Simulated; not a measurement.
# C3H8CdO: single points with varied inputs, part 2 of 2

Gaussian basis; the settings change from run to run. The steps go on from the part before.

## 6. revPBE/STO-3G

Options: a grid of angular degree 47.

Input file in.yaml:

```yaml
crystal:
  periodic: [false, false, false]
  atoms:
    - {symbol: C, position_ang: [-0.685212, -1.303241, 0.601883]}
    - {symbol: C, position_ang: [-0.288489, 0.161083, 0.476435]}
    - {symbol: C, position_ang: [1.080204, 0.420460, 1.090242]}
    - {symbol: Cd, position_ang: [-0.400951, 0.843010, -1.524599]}
    - {symbol: O, position_ang: [-0.596773, 1.566081, -3.357697]}
    - {symbol: H, position_ang: [-1.693007, -1.498600, 0.227514]}
    - {symbol: H, position_ang: [0.000789, -1.960546, 0.059489]}
    - {symbol: H, position_ang: [-0.660018, -1.618328, 1.653901]}
    - {symbol: H, position_ang: [-1.028603, 0.768298, 1.008595]}
    - {symbol: H, position_ang: [1.355367, 1.477752, 1.070774]}
    - {symbol: H, position_ang: [1.870461, -0.135015, 0.576651]}
    - {symbol: H, position_ang: [1.096976, 0.097119, 2.139923]}
    - {symbol: H, position_ang: [-0.030144, 1.147127, -4.008410]}
basis:
  gaussian: {orbitals: STO-3G, final_grid: {core_spheres: 20, valence_spheres: 16, degree: 47}}
hamiltonian: {xc: {name: revPBE}}
```

On the command line:

```bash
$ dft run in.yaml --threads 4 --pin off --events-out ev --progress --plain --max-ram 11315MiB
```

Standard output:

```text
Functional definition: revPBE
  name "revPBE"
  cite "Zhang & Yang, Phys. Rev. Lett. 80, 890 (1998) doi:10.1103/PhysRevLett.80.890"
  cite "Perdew, Burke & Ernzerhof, Phys. Rev. Lett. 77, 3865 (1996) doi:10.1103/PhysRevLett.77.3865"
  parameter kappa = 1.245
  parameter beta = 0.06672455060314922
  exchange = pbe_x(kappa = kappa, mu = beta*pi^2/3)
  correlation = pbe_c(beta = beta)
756 factors; integrals over basis functions are off by at most 6.4e-4 eV
mean field evaluation 1: about -152515.2499 eV, gradient 4.1e1 eV
mean field evaluation 2: about -152426.4347 eV, gradient 1.7e2 eV
mean field evaluation 4: about -152521.1538 eV, gradient 1.4e1 eV
mean field evaluation 8: about -152521.6299 eV, gradient 7.5e-1 eV
mean field evaluation 16: about -152521.6321 eV, gradient 1.8e-5 eV
mean field -152521.63207555 eV, -5605.0665959010 hartree, gradient 4.9e-5 eV, S^2 0.000000; 0 other end points of the search recorded, 0 dependent functions left out
reference -152521.63211014 eV, -5605.0665971722 hartree; 41, 41 occupied and 14, 14 virtual orbitals, 756 factors
Total energy: -152521.63211014 eV, -5605.0665971722 hartree
```

It took 1.1 s on 4 threads of Arm Neoverse V2, shared host.

## 7. HSE06/def2-TZVPD

This run has D4 dispersion, high accuracy.

Changes to in.yaml since step 6:

```diff
@@ -17,3 +17,4 @@
 basis:
-  gaussian: {orbitals: STO-3G, final_grid: {core_spheres: 20, valence_spheres: 16, degree: 47}}
-hamiltonian: {xc: {name: revPBE}}
+  gaussian: {orbitals: def2-TZVPD}
+hamiltonian: {xc: {name: HSE06}, dispersion: d4}
+accuracy: high
```

The command is unchanged.

Standard output (excerpt; [...] marks lines left out):

```text
Functional definition: HSE06
  name "HSE06"
  cite "Heyd, Scuseria & Ernzerhof, J. Chem. Phys. 118, 8207 (2003) doi:10.1063/1.1564060"
  cite "Krukau, Vydrov, Izmaylov & Scuseria, J. Chem. Phys. 125, 224106 (2006) doi:10.1063/1.2404663"
  cite "Heyd & Scuseria, J. Chem. Phys. 120, 7274 (2004) doi:10.1063/1.1668634"
  cite "Ernzerhof & Perdew, J. Chem. Phys. 109, 3313 (1998) doi:10.1063/1.476928"
  cite "Perdew, Burke & Ernzerhof, Phys. Rev. Lett. 77, 3865 (1996) doi:10.1103/PhysRevLett.77.3865"
  parent pbe
[...]
  # The whole range is PBE's own exchange, as in plane waves. The composition of these papers is wPBEh.
[...]
4528 factors; integrals over basis functions are off by at most 5.2e-9 eV
174 factors; integrals over basis functions are off by at most 1.1e-9 eV
[...]
mean field -9849.07140918 eV, -361.9466983468 hartree, gradient 4.0e-8 eV, S^2 0.000000; 0 other end points of the search recorded, 0 dependent functions left out
reference -9849.07141476 eV, -361.9466985522 hartree; 27, 27 occupied and 236, 236 virtual orbitals, 4528 factors
Total energy: -9849.26964337 eV, -361.9539833192 hartree
```

It took 16 s on 4 threads of Arm Neoverse V2, shared host; peak memory 2.2 GiB.

## 8. r2SCANh/def2-SVPD

Set apart from the defaults: atoms shaken by 0.03 Å.

Input file in.yaml:

```yaml
crystal:
  periodic: [false, false, false]
  atoms:
    - {symbol: C, position_ang: [-0.702008, -1.311272, 0.590206]}
    - {symbol: C, position_ang: [-0.302585, 0.168110, 0.487399]}
    - {symbol: C, position_ang: [1.060004, 0.430159, 1.072715]}
    - {symbol: Cd, position_ang: [-0.385692, 0.848642, -1.520979]}
    - {symbol: O, position_ang: [-0.614146, 1.587916, -3.366255]}
    - {symbol: H, position_ang: [-1.683519, -1.533690, 0.229423]}
    - {symbol: H, position_ang: [0.038043, -1.928138, 0.033895]}
    - {symbol: H, position_ang: [-0.611085, -1.617835, 1.687309]}
    - {symbol: H, position_ang: [-1.012099, 0.754662, 1.004895]}
    - {symbol: H, position_ang: [1.296685, 1.459686, 1.069336]}
    - {symbol: H, position_ang: [1.864953, -0.077131, 0.633469]}
    - {symbol: H, position_ang: [1.060285, 0.056616, 2.171604]}
    - {symbol: H, position_ang: [-0.025590, 1.129928, -3.995521]}
basis:
  gaussian: {orbitals: def2-SVPD}
hamiltonian: {xc: {name: r2SCANh}}
output: {forces: true}
```

Launched as before.

Standard output (excerpt; [...] marks lines left out):

```text
Functional definition: r2SCANh
  name "r2SCANh"
  cite "Bursch, Neugebauer, Ehlert & Grimme, J. Chem. Phys. 156, 134105 (2022) doi:10.1063/5.0086040"
  cite "Furness, Kaplan, Ning, Perdew & Sun, J. Phys. Chem. Lett. 11, 8208 (2020) doi:10.1021/acs.jpclett.0c02405"
  cite "Furness, Kaplan, Ning, Perdew & Sun, J. Phys. Chem. Lett. 11, 9248 (2020) doi:10.1021/acs.jpclett.0c03077"
  parent r2scan
[...]
1516 factors; their error is unknown
[...]
mean field -9846.59648229 eV, -361.8557464613 hartree, gradient 2.3e-5 eV, S^2 0.000000; 0 other end points of the search recorded, 0 dependent functions left out
[...]
reference -9846.59649742 eV, -361.8557470175 hartree; 27, 27 occupied and 154, 154 virtual orbitals, 1516 factors
Total energy: -9846.59649742 eV, -361.8557470175 hartree
Atom 0 at    -0.702008    -1.311272     0.590206 Å, force     1.812084     0.091292     1.189907 eV/Å
[...]
Atom 3 at    -0.385692     0.848642    -1.520979 Å, force    -0.221727     0.120523    -0.072350 eV/Å
Atom 4 at    -0.614146     1.587916    -3.366255 Å, force     0.551617    -0.478352    -0.298615 eV/Å
Atom 5 at    -1.683519    -1.533690     0.229423 Å, force    -0.912934    -0.170831    -0.263022 eV/Å
Atom 6 at     0.038043    -1.928138     0.033895 Å, force    -0.399197     0.065693     0.234628 eV/Å
Atom 7 at    -0.611085    -1.617835     1.687309 Å, force    -0.260815     0.129899    -1.082226 eV/Å
Atom 8 at    -1.012099     0.754662     1.004895 Å, force    -1.115056     0.939000     0.775610 eV/Å
Atom 9 at     1.296685     1.459686     1.069336 Å, force     0.357104     1.516627     0.172267 eV/Å
Atom 10 at     1.864953    -0.077131     0.633469 Å, force     1.290935    -1.063507    -1.106446 eV/Å
Atom 11 at     1.060285     0.056616     2.171604 Å, force     0.059142     0.650141    -1.271113 eV/Å
Atom 12 at    -0.025590     1.129928    -3.995521 Å, force    -0.451048     0.396452     0.328126 eV/Å
Dipole moment:     0.225840    -0.326329     0.387759 e Å
```

It took 4.7 s on 4 threads of Arm Neoverse V2, shared host.

Largest force 3.158 eV/Å, dipole 2.67 D.

## 9. wB97X-V/x2c-TZVPPall

Input file in.yaml:

```yaml
crystal:
  periodic: [false, false, false]
  atoms:
    - {symbol: C, position_ang: [-0.685212, -1.303241, 0.601883]}
    - {symbol: C, position_ang: [-0.288489, 0.161083, 0.476435]}
    - {symbol: C, position_ang: [1.080204, 0.420460, 1.090242]}
    - {symbol: Cd, position_ang: [-0.400951, 0.843010, -1.524599]}
    - {symbol: O, position_ang: [-0.596773, 1.566081, -3.357697]}
    - {symbol: H, position_ang: [-1.693007, -1.498600, 0.227514]}
    - {symbol: H, position_ang: [0.000789, -1.960546, 0.059489]}
    - {symbol: H, position_ang: [-0.660018, -1.618328, 1.653901]}
    - {symbol: H, position_ang: [-1.028603, 0.768298, 1.008595]}
    - {symbol: H, position_ang: [1.355367, 1.477752, 1.070774]}
    - {symbol: H, position_ang: [1.870461, -0.135015, 0.576651]}
    - {symbol: H, position_ang: [1.096976, 0.097119, 2.139923]}
    - {symbol: H, position_ang: [-0.030144, 1.147127, -4.008410]}
basis:
  gaussian: {orbitals: x2c-TZVPPall}
hamiltonian: {xc: {name: wB97X-V}}
output: {forces: true}
```

The command is unchanged.

Standard output (excerpt; [...] marks lines left out):

```text
Functional definition: wB97X-V
  name "wB97X-V"
  cite "Mardirossian & Head-Gordon, Phys. Chem. Chem. Phys. 16, 9904 (2014) doi:10.1039/C3CP54374A"
  cite "Becke, J. Chem. Phys. 107, 8554 (1997) doi:10.1063/1.475007"
  cite "Vydrov & Van Voorhis, J. Chem. Phys. 133, 244103 (2010) doi:10.1063/1.3521275"
[...]
      + integral(e_c_pw_opposite_spin*poly(b97_u_opposite, cos0, cos1)) + vv10(b, c)
1834 factors; their error is unknown
380 factors; integrals over basis functions are off by at most 2.3e-5 eV
[...]
mean field -157505.94955498 eV, -5788.2368847784 hartree, gradient 7.6e-5 eV, S^2 0.000000; 0 other end points of the search recorded, 0 dependent functions left out
[...]
reference -157505.94955260 eV, -5788.2368846911 hartree; 41, 41 occupied and 274, 274 virtual orbitals, 1834 factors
Total energy: -157505.94955260 eV, -5788.2368846911 hartree
Relativity: scalar
[...]
Atom 3 at    -0.400951     0.843010    -1.524599 Å, force    -0.010723     0.026991    -0.053462 eV/Å
Atom 4 at    -0.596773     1.566081    -3.357697 Å, force     0.051981    -0.071012     0.055846 eV/Å
Atom 5 at    -1.693007    -1.498600     0.227514 Å, force    -0.027234    -0.003042    -0.013102 eV/Å
Atom 6 at     0.000789    -1.960546     0.059489 Å, force     0.023893    -0.013575    -0.023018 eV/Å
Atom 7 at    -0.660018    -1.618328     1.653901 Å, force    -0.004734    -0.016941     0.009801 eV/Å
Atom 8 at    -1.028603     0.768298     1.008595 Å, force    -0.001638    -0.016619     0.064728 eV/Å
Atom 9 at     1.355367     1.477752     1.070774 Å, force     0.006114     0.029519    -0.003889 eV/Å
Atom 10 at     1.870461    -0.135015     0.576651 Å, force     0.019655    -0.017669    -0.024152 eV/Å
Atom 11 at     1.096976     0.097119     2.139923 Å, force     0.013470     0.000923     0.014829 eV/Å
Atom 12 at    -0.030144     1.147127    -4.008410 Å, force    -0.035185     0.036913     0.001641 eV/Å
Dipole moment:     0.196917    -0.295469     0.305221 e Å
```

It took 17 s on 4 threads of Arm Neoverse V2, shared host; peak memory 1.5 GiB.

Largest force 0.421 eV/Å, dipole 2.25 D.

## 10. The runs in one table

```
               level  charge  multiplicity  geometry  functions  energy (eV)   time
  LC-wPBE/def2-TZVPP       0             1   relaxed        292    -9853.349  4.9 s
    HSE06/def2-TZVPP       0             1    shaken        292    -9848.851  5.5 s
  PBE-QIDH/def2-SVPD       0             3   relaxed        181    -9831.776   38 s
       PBE/def2-SVPD       1             2    shaken        181    -9829.601  3.1 s
       revPBE/STO-3G       0             1   relaxed         55  -152521.632  1.1 s
    HSE06/def2-TZVPD       0             1   relaxed        263    -9849.270   16 s
   r2SCANh/def2-SVPD       0             1    shaken        181    -9846.596  4.7 s
wB97X-V/x2c-TZVPPall       0             1   relaxed        315  -157505.950   17 s
```

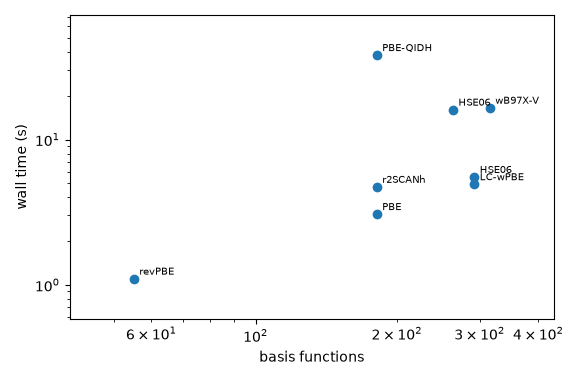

Wall time against the number of basis functions (shared host).

## 11. Summary of results

This closing draws on all 2 parts.

```
                                         quantity                     value
                                             runs                         8
                                         quickest      revPBE/STO-3G, 1.1 s
                                          slowest  PBE-QIDH/def2-SVPD, 38 s
spread of total energies, same state and geometry               147656.7 eV
```

**Reading.** Run time spans a factor of 35, from revPBE/STO-3G to PBE-QIDH/def2-SVPD. The jobs differ in tasks and options as well as level. The totals spread over 147657 eV; they can't be compared across methods or bases. Some of these runs are scalar-relativistic and others not, which shifts the totals of all-electron atoms past neon by several eV an atom and more; core potentials, where a basis has them, take the core out of the total altogether. At the PBE0-D4/def2-TZVP geometry and in the same state, the sound runs without point charges leave forces up to 0.42 eV/Å (wB97X-V/x2c-TZVPPall), against 3.2 eV/Å where the atoms were moved.
